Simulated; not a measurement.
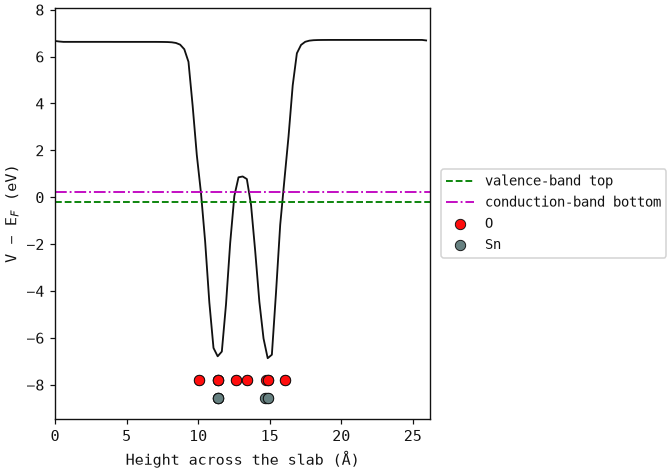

What does the plot show?

Plane-averaged electrostatic potential energy of an electron across the slab; circles at the bottom mark the heights of the atoms. System: a (110) slab cut from SnO₂ (P4_2/mnm), ended by O planes, 24 atoms in the cell, the slab at its places in the relaxed adsorbed structure. Level of theory: DFT PBE+D3(BJ), scalar-relativistic, plane waves, PAW, no spin polarisation, 3×2×1 k mesh, 420 eV cutoff, Gaussian smearing of 0.05 eV.

From the vacuum level at the right face the ionisation potential is 6.93 eV and the electron affinity 6.50 eV; at the left face they are 6.84 and 6.42 eV. The slab's gap, their difference before rounding, is 0.43 eV. The vacuum levels differ by 0.08 eV, so the slab carries a dipole along its normal. The outermost atoms are 6.1 Å apart, which leaves 20.2 Å of vacuum in a cell 26.2 Å high.

The atoms aren't at rest in this cell (largest force 3.1 eV/Å), so the relaxed material can differ.

Cost: the PBE+D3(BJ) single point behind this (24 atoms in its input) took 22 s on 4 threads of Intel Xeon Platinum 8488C (Sapphire Rapids), with a peak memory of 2.5 GiB. The host was shared, and the program was a development build.
